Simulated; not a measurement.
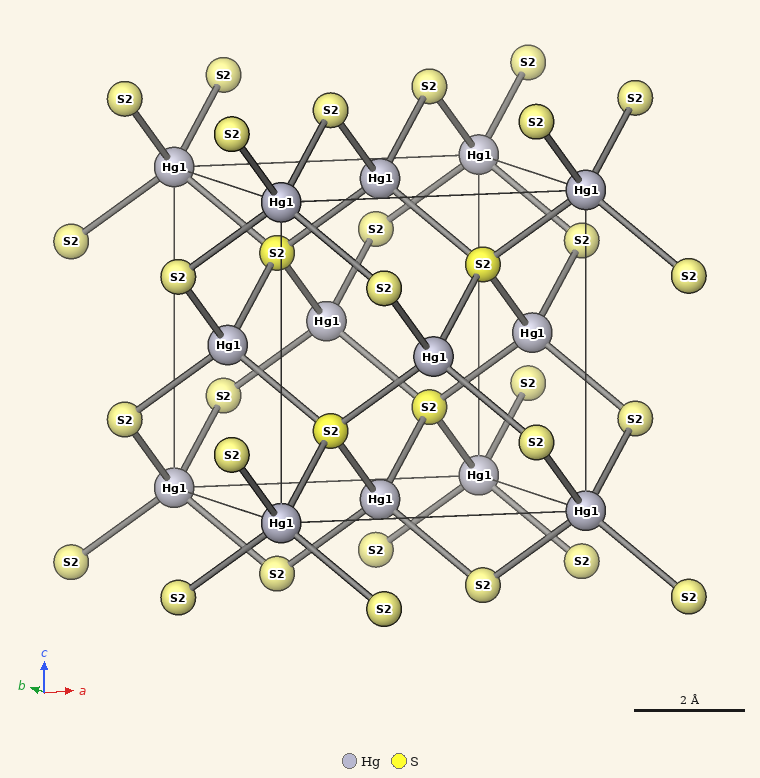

**Figure 1.** The structure (ball-and-stick view of the cell 4 times as large as that of the calculation, set on its symmetry axes, seen slightly off an axis; neighbours outside the cell are drawn fainter; atoms are numbered from 1 in the order of the input).

## What a change does: single-point calculation on HgS

System: HgS (F-43m, 2 atoms in the cell).
Method of the first run: DFT PBEsol, scalar-relativistic, plane waves, PAW, no spin polarisation.

The structure derives from an entry of the Crystallography Open Database. Text and figures count atoms from 1; the logs count them from 0 in places.

**Input, the first run**
```yaml
crystal:
  lattice:
    - [0.0, 2.9387309685, 2.9387309685]
    - [2.9387309685, 0.0, 2.9387309685]
    - [2.9387309685, 2.9387309685, 0.0]
  atoms:
    - { symbol: Hg, position: [0.0, 0.0, 0.0] }
    - { symbol: S, position: [0.75, 0.75, 0.75] }
basis:
  ecutwfc: 420
  ecutrho_ratio: 4
kpoints:
  mp_grid: { grid: [10, 10, 10] }
hamiltonian:
  xc: pbesol
scf:
  occupations: { method: gaussian, width: 0.05 }
output:
  forces: true
  stress: true
  eigenvalues: true
```

Launched with:
```bash
dft run input.yaml --threads 4 --pin off --max-ram 9216MiB --backend cpu --events-out ev --progress --plain --runs-dir out
```

Hardware: 4 threads of AMD EPYC (Zen 5), 32 GiB of memory available, shared host.

**Output, shortened to warnings, some set-up lines, iterations and results (the first run)**
```
Basis set: ecut = 420 eV, 965 PW (Γ), exchange–correlation on 60×60×60 points (8 copies of the dense FFT grid, shifted against one another)
Symmetry: 24 space group operations
k-points: 47 of 1000 (time reversal used)
Initial density: superposition of atomic densities (neutral atoms: chi_scale 0, normalization atom), corrected by the library's trained network
[...]
SCF iter   1: F=—  HF=-14553.282195 eV  |F-HF|=—  |Δ(HF+E_count)|=         —  Δρ=4.72e-3  dr2=1.81e-2  ethr=1.77e-3  ⟨swp⟩=5.8  Hψ=4002  notcnv=0
SCF iter   2: F=—  HF=-14553.277213 eV  |F-HF|=—  |Δ(HF+E_count)|=   4.98e-3  Δρ=1.31e-3  dr2=9.09e-4  ethr=6.97e-5  ⟨swp⟩=2.1  Hψ=1743  notcnv=0
SCF iter   3: F=—  HF=-14553.277035 eV  |F-HF|=—  |Δ(HF+E_count)|=   1.78e-4  Δρ=6.06e-4  dr2=1.12e-4  ethr=3.50e-6  ⟨swp⟩=2.1  Hψ=1171  notcnv=0
SCF iter   4: F=—  HF=-14553.277046 eV  |F-HF|=—  |Δ(HF+E_count)|=   1.05e-5  Δρ=2.53e-4  dr2=1.81e-5  ethr=4.31e-7  ⟨swp⟩=2.9  Hψ=1412  notcnv=0
SCF iter   5: F=—  HF=-14553.277058 eV  |F-HF|=—  |Δ(HF+E_count)|=   1.25e-5  Δρ=2.77e-5  dr2=2.15e-7  ethr=6.96e-8  ⟨swp⟩=2.8  Hψ=1221  notcnv=0
SCF iter   6: F=-14553.277058 eV  HF=-14553.277058 eV  |F-HF|=6.91e-9  |Δ(HF+E_count)|=   2.97e-7  Δρ=3.03e-6  dr2=2.78e-9  ethr=3.85e-10  ⟨swp⟩=5.1  Hψ=3486  notcnv=0
SCF 1 converged in 6 iterations: F = -14553.277058 eV  dr2 = 2.78e-9
SCF converged after 6 iterations
Free energy (F): -14553.277058 eV
Harris-Foulkes:  -14553.277058 eV  (|F-HF|=6.91e-9)
Internal energy: -14553.276979 eV  (E = F + TS)
E sigma→0 (E₀):  -14553.277019 eV
Entropy (-TS):   -0.000079 eV (-0.040 meV/atom)
Fermi energy:    8.017927 eV
--- Per-component energies (eV) ---
  E_band       = -500.854856
  E_kinetic    = 708.745916
  E_local      = -3449.879466  (includes V_loc(G=0)·N_el)
  E_nonlocal   = 105.503435
  E_hartree    = 1464.753657
  E_xc         = -313.961803
  E_vxc        = -347.629833  (∫ρ·V_xc dr)
  E_paw        = -10384.311627  (= ΣΔE_a)
  E_vpaw       = -447.104337  (= ΣTr[D̂ρ^β])
  E_aug_tail   = 0.000913  (compensation charges beyond the density's cutoff)
  E_ewald      = -2684.518605
  E_core_change = 0.390601  (= ΣΔE_core)
  E_smearing   = -0.000079  (= −TS)
  E_closure    = -0.000000  (closes the sum)
  Σ components = -14553.277058   (vs F -14553.277058, Δ=0.00e0)
--- Forces (eV/Å), atoms counted from 1 ---
  atom   1  Hg    -0.00000000    -0.00000000    -0.00000000
  atom   2  S      0.00000000     0.00000000    -0.00000000
  max |Σ_I F_I| component: 2.64e-16 eV/Å
--- Stress (GPa, compression-positive) ---
       -0.049358       0.000000      -0.000000
       -0.000000      -0.049358       0.000000
        0.000000       0.000000      -0.049358
  P = ⅓ Tr σ = -0.0494 GPa (-0.494 kbar)
```

For the second run the input was changed thus:
```diff
-    - [0.0, 2.9387309685, 2.9387309685]
-    - [2.9387309685, 0.0, 2.9387309685]
-    - [2.9387309685, 2.9387309685, 0.0]
+    - [0.0, 2.9348074245, 2.9348074245]
+    - [2.9348074245, 0.0, 2.9348074245]
+    - [2.9348074245, 2.9348074245, 0.0]
```

Predict how the results change.

With the same functional and potentials, the second run lies 0.05 meV per atom higher. The pressure goes from −0.05 to 0.19 GPa. The volume per atom goes from 25.38 to 25.28 Å³. The number of SCF iterations is the same.

**Output, shortened to warnings, some set-up lines, iterations and results (the second run)**
```
Basis set: ecut = 420 eV, 965 PW (Γ), exchange–correlation on 60×60×60 points (8 copies of the dense FFT grid, shifted against one another)
Symmetry: 24 space group operations
k-points: 47 of 1000 (time reversal used)
Initial density: superposition of atomic densities (neutral atoms: chi_scale 0, normalization atom), corrected by the library's trained network
[...]
SCF iter   1: F=—  HF=-14553.282091 eV  |F-HF|=—  |Δ(HF+E_count)|=         —  Δρ=4.72e-3  dr2=1.80e-2  ethr=1.77e-3  ⟨swp⟩=5.8  Hψ=4015  notcnv=0
SCF iter   2: F=—  HF=-14553.277114 eV  |F-HF|=—  |Δ(HF+E_count)|=   4.98e-3  Δρ=1.31e-3  dr2=8.86e-4  ethr=6.92e-5  ⟨swp⟩=2.1  Hψ=1742  notcnv=0
SCF iter   3: F=—  HF=-14553.276947 eV  |F-HF|=—  |Δ(HF+E_count)|=   1.67e-4  Δρ=6.06e-4  dr2=1.11e-4  ethr=3.41e-6  ⟨swp⟩=2.0  Hψ=1175  notcnv=0
SCF iter   4: F=—  HF=-14553.276957 eV  |F-HF|=—  |Δ(HF+E_count)|=   9.37e-6  Δρ=2.53e-4  dr2=1.81e-5  ethr=4.29e-7  ⟨swp⟩=2.9  Hψ=1419  notcnv=0
SCF iter   5: F=—  HF=-14553.276967 eV  |F-HF|=—  |Δ(HF+E_count)|=   1.05e-5  Δρ=2.83e-5  dr2=2.21e-7  ethr=6.97e-8  ⟨swp⟩=2.8  Hψ=1235  notcnv=0
SCF iter   6: F=-14553.276967 eV  HF=-14553.276967 eV  |F-HF|=6.98e-9  |Δ(HF+E_count)|=   3.03e-7  Δρ=3.06e-6  dr2=2.89e-9  ethr=3.85e-10  ⟨swp⟩=5.1  Hψ=3478  notcnv=0
SCF 1 converged in 6 iterations: F = -14553.276967 eV  dr2 = 2.89e-9
SCF converged after 6 iterations
Free energy (F): -14553.276967 eV
Harris-Foulkes:  -14553.276967 eV  (|F-HF|=6.98e-9)
Internal energy: -14553.276888 eV  (E = F + TS)
E sigma→0 (E₀):  -14553.276928 eV
Entropy (-TS):   -0.000079 eV (-0.040 meV/atom)
Fermi energy:    8.083463 eV
--- Per-component energies (eV) ---
  E_band       = -499.612937
  E_kinetic    = 708.865888
  E_local      = -3444.005099  (includes V_loc(G=0)·N_el)
  E_nonlocal   = 105.487096
  E_hartree    = 1462.418442
  E_xc         = -314.021322
  E_vxc        = -347.709379  (∫ρ·V_xc dr)
  E_paw        = -10384.305873  (= ΣΔE_a)
  E_vpaw       = -447.090674  (= ΣTr[D̂ρ^β])
  E_aug_tail   = 0.000916  (compensation charges beyond the density's cutoff)
  E_ewald      = -2688.107538
  E_core_change = 0.390601  (= ΣΔE_core)
  E_smearing   = -0.000079  (= −TS)
  E_closure    = 0.000000  (closes the sum)
  Σ components = -14553.276967   (vs F -14553.276967, Δ=0.00e0)
--- Forces (eV/Å), atoms counted from 1 ---
  atom   1  Hg    -0.00000000     0.00000000    -0.00000000
  atom   2  S      0.00000000    -0.00000000     0.00000000
  max |Σ_I F_I| component: 2.31e-16 eV/Å
--- Stress (GPa, compression-positive) ---
        0.193888      -0.000000      -0.000000
        0.000000       0.193888       0.000000
       -0.000000       0.000000       0.193888
  P = ⅓ Tr σ = 0.1939 GPa (1.939 kbar)
```

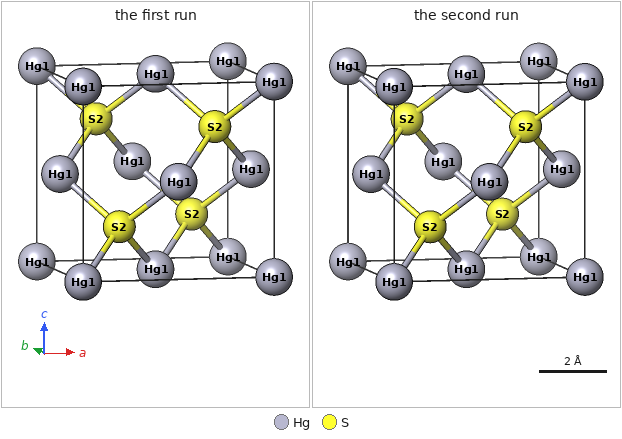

**Figure 2.** The two input geometries at one scale (ball-and-stick view of the cell 4 times as large as that of the calculation, set on its symmetry axes, seen slightly off an axis). No atom moves by more than 0.005 Å relative to the cell. Cell: a = b = c 5.877 → 5.870 Å (−0.1 %). Volume −0.4 %.

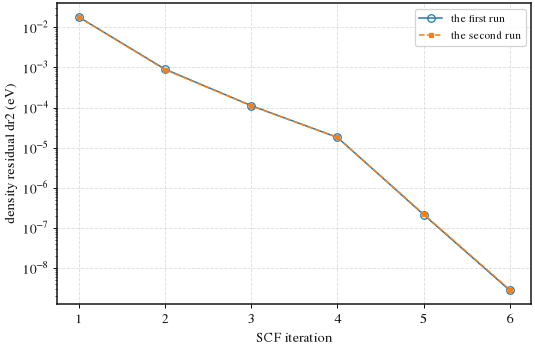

**Figure 3.** Convergence of the two runs: density residual dr2 against the SCF iteration. The first run takes 6 iterations in all, and the second run takes 6.

**The two runs side by side**

```csv
quantity,the first run,the second run
outcome,converged,converged
free energy per atom (eV),−7276.6385,−7276.6385
gap on the mesh (eV),0.00,0.00
pressure (GPa),−0.05,0.19
volume per atom (Å³),25.38,25.28
largest force (eV/Å),0.000,0.000
SCF iterations,6,6
irreducible k-points,47,47
plane waves at Γ,965,965
```

For both runs: Spin–orbit coupling is left out, which matters for Hg.

Of two timed runs behind this (PBEsol single point; inputs of 2 atoms), the shorter needed 0.42 s of wall time and the longer 0.43 s, on 4 threads of AMD EPYC 9R45 (Zen 5). The machines were shared, and the program was a development build.
